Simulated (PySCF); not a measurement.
## TiNH$_{2}$Cl$_{3}$: single-point calculation

TiNH$_{2}$Cl$_{3}$, multiplicity 3, computed with M06-L/def2-SVP, UKS (PySCF 2.14.0).

The geometry is that of the parent species in another charge or spin state. The geometry comes from this level: PBE0-D4/def2-TZVP.

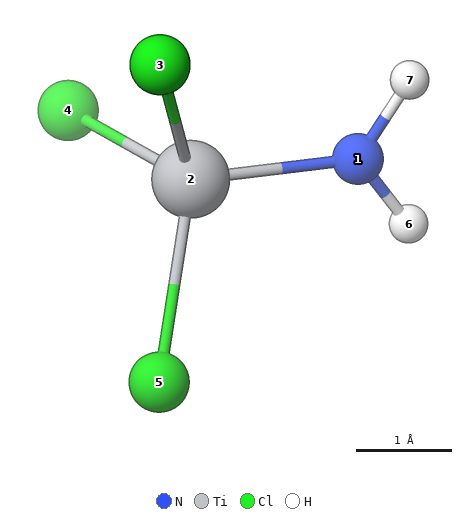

The structure as given in the input (ball-and-stick view, seen at a tilt; atoms are numbered from 1 in the order of the input). Sticks mark near contacts. Bond lengths as drawn: Cl–Ti 2.18 to 2.19 Å, H–N 1.01 Å and N–Ti 1.84 Å.

### Results in brief

| quantity | value |
| --- | --- |
| outcome | converged |
| total energy | −2285.562858 hartree |
| basis functions | 109 |
| ⟨S²⟩ | 2.006 |
| dipole moment | 5.15 D |
| hardware | 1 thread of Arm Neoverse V2, 24 GiB of memory available, shared host |
| wall time | 2.5 min |
| peak memory | 0.64 GiB |

Further notes kept with the run: the logged alpha LUMO, the gap or both are in doubt.

### The input (calc.py)
```python
from pyscf import gto, dft

mol = gto.M(
    atom='''
N   -0.676400   0.479600   0.813100
Ti   0.416000  -0.273300  -0.459100
Cl   1.922500  -1.442100   0.599700
Cl  -0.771400  -1.594700  -1.742800
Cl   1.232300   1.358700  -1.654500
H   -1.200200   1.334700   0.679200
H   -0.861700   0.068900   1.718900
''',
    verbose=4,
    basis='def2-svp',
    charge=0,
    spin=2,
    max_memory=1860,
)

myscf = dft.UKS(mol)
myscf.xc = 'm06-l'
myscf.conv_tol = 1e-10
myscf.grids.level = 5
myscf.kernel()
if not myscf.converged:
    myscf = myscf.newton().run(myscf.mo_coeff, myscf.mo_occ)

etot = myscf.e_tot
print('E(%s) = %.9f' % ('M06-L', etot))
```

Command:
```bash
OMP_NUM_THREADS=1 python calc.py
```

### Output
```
PySCF version 2.14.0

[INPUT] num. atoms = 7
[INPUT] num. electrons = 82
[INPUT] charge = 0
[INPUT] spin (= nelec alpha-beta = 2S) = 2
[INPUT] symmetry False subgroup None
[INPUT] Mole.unit = angstrom
[INPUT] Symbol           X                Y                Z      unit          X                Y                Z       unit  Magmom
[INPUT]  1 N     -0.676400000000   0.479600000000   0.813100000000 AA   -1.278210750656   0.906312649341   1.536536311884 Bohr   0.0
[INPUT]  2 Ti     0.416000000000  -0.273300000000  -0.459100000000 AA    0.786126067819  -0.516462149844  -0.867573263788 Bohr   0.0
[INPUT]  3 Cl     1.922500000000  -1.442100000000   0.599700000000 AA    3.632998474476  -2.725174044235   1.133268756902 Bohr   0.0
[INPUT]  4 Cl    -0.771400000000  -1.594700000000  -1.742800000000 AA   -1.457734732489  -3.013546250844  -3.293414689892 Bohr   0.0
[INPUT]  5 Cl     1.232300000000   1.358700000000  -1.654500000000 AA    2.328709503302   2.567570885447  -3.126551873093 Bohr   0.0
[INPUT]  6 H     -1.200200000000   1.334700000000   0.679200000000 AA   -2.268049294703   2.522217458457   1.283501983805 Bohr   0.0
[INPUT]  7 H     -0.861700000000   0.068900000000   1.718900000000 AA   -1.628377001538   0.130202129983   3.248250235515 Bohr   0.0

nuclear repulsion = 532.629389330594
number of shells = 47
number of NR pGTOs = 219
number of NR cGTOs = 109
basis = def2-svp
ecp = {}

******** <class 'pyscf.dft.uks.UKS'> ********
method = UKS
initial guess = minao
damping factor = 0
level_shift factor = 0
DIIS = <class 'pyscf.scf.diis.CDIIS'>
diis_start_cycle = 1
diis_space = 8
diis_damp = 0
SCF conv_tol = 1e-10
SCF conv_tol_grad = None
SCF max_cycles = 50
direct_scf = True
direct_scf_tol = 1e-13
number electrons alpha = 42  beta = 40
XC library pyscf.dft.libxc version 7.0.0
    S. Lehtola, C. Steigemann, M. J.T. Oliveira, and M. A.L. Marques.,  SoftwareX 7, 1–5 (2018)
XC functionals = m06-l
    Y. Zhao and D. G. Truhlar.,  Theor. Chem. Acc. 120, 215 (2008)
radial grids:
    Treutler-Ahlrichs [JCP 102, 346 (1995); DOI:10.1063/1.469408] (M4) radial grids

becke partition: Becke, JCP 88, 2547 (1988); DOI:10.1063/1.454033
pruning grids: <function nwchem_prune>
grids dens level: 5
symmetrized grids: False
atomic radii adjust function: <function treutler_atomic_radii_adjust>
small_rho_cutoff = 0
Set gradient conv threshold to 1e-05
tot grids = 263616
init E= -2285.7605747014
  alpha nocc = 42  HOMO = -0.172152178859748  LUMO = -0.161354882538235
  beta  nocc = 40  HOMO = -0.373608862661549  LUMO = -0.350622466048619

WARN: HOMO -0.172152178859748 >= LUMO -0.350622466048619

cycle= 1 E= -2285.50423788929  delta_E= 0.256  |g|= 0.306  |ddm|= 2.29
  alpha nocc = 42  HOMO = -0.105868959933563  LUMO = -0.0514494456932248
  beta  nocc = 40  HOMO = -0.227172001804169  LUMO = -0.215367402398174

WARN: HOMO -0.105868959933563 >= LUMO -0.215367402398174

cycle= 2 E= -2285.30400338323  delta_E=  0.2  |g|= 0.582  |ddm|= 1.31
  alpha nocc = 42  HOMO = -0.0861897385496837  LUMO = -0.0276001189747443
  beta  nocc = 40  HOMO = -0.263980720514012  LUMO = -0.216418097006652

WARN: HOMO -0.0861897385496837 >= LUMO -0.216418097006652

cycle= 3 E= -2285.48343236144  delta_E= -0.179  |g|= 0.361  |ddm|= 1.16
  alpha nocc = 42  HOMO = -0.128467623719571  LUMO = -0.0649614683989048
  beta  nocc = 40  HOMO = -0.276753324062937  LUMO = -0.262589419761482

WARN: HOMO -0.128467623719571 >= LUMO -0.262589419761482

cycle= 4 E= -2285.55527801905  delta_E= -0.0718  |g|= 0.0903  |ddm|= 0.399
  alpha nocc = 42  HOMO = -0.123060194930961  LUMO = -0.0597402996233747
  beta  nocc = 40  HOMO = -0.276199433302291  LUMO = -0.264532871893084

WARN: HOMO -0.123060194930961 >= LUMO -0.264532871893084

cycle= 5 E= -2285.55770533028  delta_E= -0.00243  |g|= 0.0794  |ddm|= 0.281
  alpha nocc = 42  HOMO = -0.126305068081535  LUMO = -0.0613111712987497
  beta  nocc = 40  HOMO = -0.276674421929775  LUMO = -0.267687212565681

WARN: HOMO -0.126305068081535 >= LUMO -0.267687212565681

cycle= 6 E= -2285.5625940469  delta_E= -0.00489  |g|= 0.0188  |ddm|= 0.136
  alpha nocc = 42  HOMO = -0.129527441801613  LUMO = -0.064307779332931
  beta  nocc = 40  HOMO = -0.277783666734672  LUMO = -0.266361290190381

WARN: HOMO -0.129527441801613 >= LUMO -0.266361290190381

cycle= 7 E= -2285.5626506153  delta_E= -5.66e-05  |g|= 0.0181  |ddm|= 0.0488
  alpha nocc = 42  HOMO = -0.127180137907786  LUMO = -0.0620740311375059
  beta  nocc = 40  HOMO = -0.277774634637655  LUMO = -0.266429879566255

WARN: HOMO -0.127180137907786 >= LUMO -0.266429879566255

cycle= 8 E= -2285.56282541083  delta_E= -0.000175  |g|= 0.00637  |ddm|= 0.0256
  alpha nocc = 42  HOMO = -0.12723255036592  LUMO = -0.0620868041524205
  beta  nocc = 40  HOMO = -0.277603170701192  LUMO = -0.266572629322878

WARN: HOMO -0.12723255036592 >= LUMO -0.266572629322878

cycle= 9 E= -2285.56283852842  delta_E= -1.31e-05  |g|= 0.00443  |ddm|= 0.0195
  alpha nocc = 42  HOMO = -0.12740144474939  LUMO = -0.062243723194638
  beta  nocc = 40  HOMO = -0.277575912048713  LUMO = -0.266539221102021

WARN: HOMO -0.12740144474939 >= LUMO -0.266539221102021

cycle= 10 E= -2285.56285676851  delta_E= -1.82e-05  |g|= 0.00112  |ddm|= 0.0127
  alpha nocc = 42  HOMO = -0.127389904277812  LUMO = -0.0622119266004182
  beta  nocc = 40  HOMO = -0.277553731169324  LUMO = -0.266555459781881

WARN: HOMO -0.127389904277812 >= LUMO -0.266555459781881

cycle= 11 E= -2285.56285762563  delta_E= -8.57e-07  |g|= 0.000374  |ddm|= 0.0022
  alpha nocc = 42  HOMO = -0.127403929379397  LUMO = -0.0622150437579547
  beta  nocc = 40  HOMO = -0.277554364115847  LUMO = -0.266541417988585

WARN: HOMO -0.127403929379397 >= LUMO -0.266541417988585

cycle= 12 E= -2285.56285769513  delta_E= -6.95e-08  |g|= 0.000224  |ddm|= 0.000653
  alpha nocc = 42  HOMO = -0.127398568831753  LUMO = -0.0622062255304057
  beta  nocc = 40  HOMO = -0.277543118075674  LUMO = -0.26654027212465

WARN: HOMO -0.127398568831753 >= LUMO -0.26654027212465

cycle= 13 E= -2285.56285773049  delta_E= -3.54e-08  |g|= 5.63e-05  |ddm|= 0.000317
  alpha nocc = 42  HOMO = -0.127399569001182  LUMO = -0.0622055030985167
  beta  nocc = 40  HOMO = -0.277542141863132  LUMO = -0.266542491688301

WARN: HOMO -0.127399569001182 >= LUMO -0.266542491688301

cycle= 14 E= -2285.56285773303  delta_E= -2.54e-09  |g|= 1.63e-05  |ddm|= 0.000122
  alpha nocc = 42  HOMO = -0.12740082437945  LUMO = -0.0622047571271511
  beta  nocc = 40  HOMO = -0.277542132752582  LUMO = -0.266543393396837

WARN: HOMO -0.12740082437945 >= LUMO -0.266543393396837

cycle= 15 E= -2285.56285773329  delta_E= -2.53e-10  |g|= 6.38e-06  |ddm|= 7.39e-05
  alpha nocc = 42  HOMO = -0.127400729459128  LUMO = -0.0622045340320971
  beta  nocc = 40  HOMO = -0.277542187053364  LUMO = -0.266543161515099

WARN: HOMO -0.127400729459128 >= LUMO -0.266543161515099

cycle= 16 E= -2285.56285773331  delta_E= -2.64e-11  |g|= 2.68e-06  |ddm|= 1.13e-05
  alpha nocc = 42  HOMO = -0.127399795900223  LUMO = -0.0622034704919971
  beta  nocc = 40  HOMO = -0.277542229120673  LUMO = -0.266543305264432
```

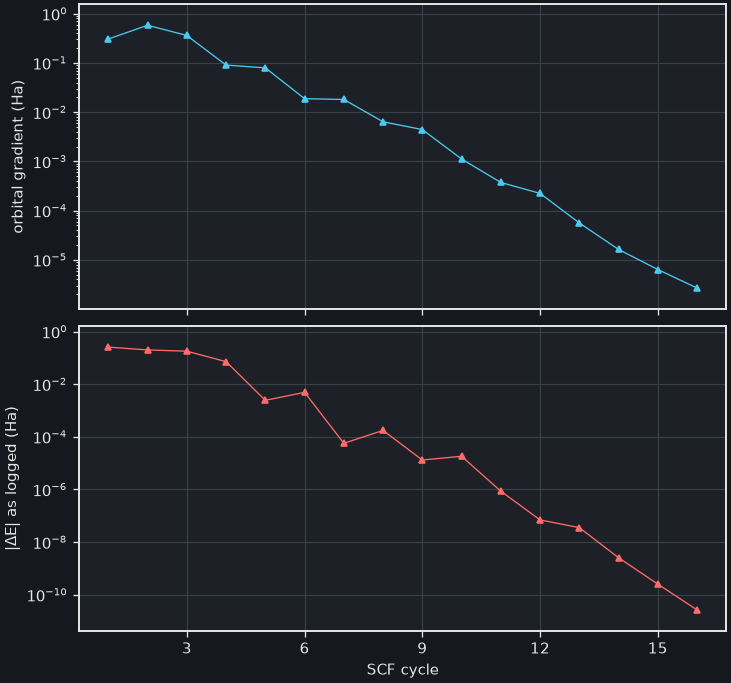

Convergence of the self-consistent field: orbital gradient and size of the energy change against the SCF cycle. The residual falls almost steadily, with no more than small rises.

```
WARN: HOMO -0.127399795900223 >= LUMO -0.266543305264432

Extra cycle  E= -2285.56285773329  delta_E= 2.36e-11  |g|= 6.46e-06  |ddm|= 1.39e-05
converged SCF energy = -2285.56285773329  <S^2> = 2.0063761  2S+1 = 3.0042477
E(M06-L) = -2285.562857733
```
